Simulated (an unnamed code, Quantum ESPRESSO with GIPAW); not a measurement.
# Na3YCl6: which site gives which 23Na line?

The values are calculated: DFT, PBEsol, plane-wave PAW (pslibrary 1.0.0 recipes), scalar-relativistic, GIPAW shieldings (Quantum ESPRESSO with GIPAW, a patched development version). Shieldings are without the macroscopic shape term, which is common to all sites.

```
CELL_PARAMETERS angstrom
0.00000 5.23093 5.23093
5.23093 0.00000 5.23093
5.23093 5.23093 0.00000
ATOMIC_POSITIONS crystal
Y 0.00000 0.00000 0.00000
Cl 0.75299 0.75299 0.24701
Cl 0.75299 0.24701 0.75299
Cl 0.24701 0.75299 0.24701
Cl 0.24701 0.75299 0.75299
Cl 0.24701 0.24701 0.75299
Cl 0.75299 0.24701 0.24701
Na 0.50000 0.50000 0.50000
Na 0.25000 0.25000 0.25000
Na 0.75000 0.75000 0.75000
```

The cell is a computed entry of the Materials Project; it need not be the form that is stable at ambient conditions. The coordinates shown are those after relaxation (atoms and cell relaxed).

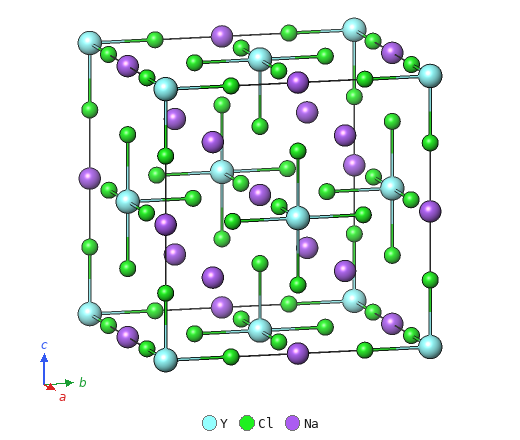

The structure (yttrium teal, chlorine green, sodium purple). Some periodic images of atoms are drawn too.

The Na sites:

| site | atom no. | atoms in cell | site symmetry | surroundings | bonds (Å) |
| --- | --- | --- | --- | --- | --- |
| Na(1) | 8 | 1 | m-3m | NaCl6 | 2.647 |
| Na(2) | 9 | 2 | -43m | NaCl12 | 3.699 |

The lines to be assigned:

| line | σ_iso (ppm) | relative area | span (ppm) | skew |
| --- | --- | --- | --- | --- |
| A | 600.1 | 2 | 0.0 | - |
| B | 522.8 | 1 | 0.0 | - |

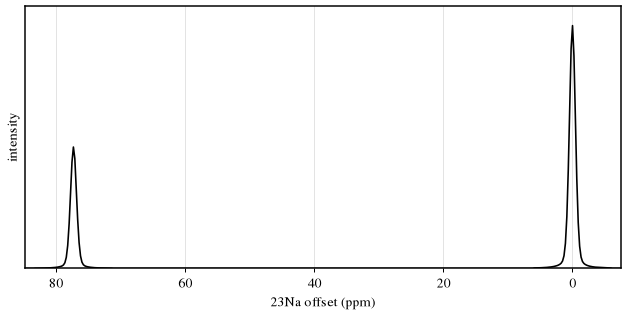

Simulated spectrum: 23Na fast MAS, 11.7 T (131.8 MHz), lines broadened by 1.1 ppm; the axis counts ppm from the isotropic position of the most shielded site, as −Δσ; rigid lattice, with dipolar and J couplings and satellite transitions left out. Most prominent maxima (ppm: height): 77.3: 0.50, 0.0: 1.00.

Assign each line to a crystallographic site.

A: A is Na(2) (NaCl12); B is Na(1) (NaCl6). The areas settle A and B, whose multiplicities are unique. Shielding rises with the number of neighbours over these sites, the usual order.

Measured cost of this study's runs, whether or not they are used above (PBEsol, Na3YCl6, 10 atoms, k-mesh 3×3×3), on shared hosts:

| program | run | cutoff | hardware | runs | wall time |
| --- | --- | --- | --- | --- | --- |
| unnamed code | SCF and fields at the nuclei | 420 eV | 4 threads of AMD EPYC 9R45 (Zen 5) | 2 | 0.75 to 0.82 s each |
| unnamed code | cell relaxation | 420 eV | 4 threads of AMD EPYC 9R45 (Zen 5) | 1 | 2.2 s |

Each time is that of one step. Some steps read the files of earlier runs, which need not all be listed here.

[Banner, clock, file and message-heading lines were taken out of the pw.x and gipaw.x logs.]

[Logs are printed without paths, hosts, clocks, repeated set-up lines and the standing remarks that a program may print on its own settings, such as how far it seeks lower states.]

[Hosts, paths, dates, database ids (printed as entryN), source tags and the programs' standing remarks are cut or masked in the printed files.]

[This study's Quantum ESPRESSO runs used a patched development version (8.0dev).]
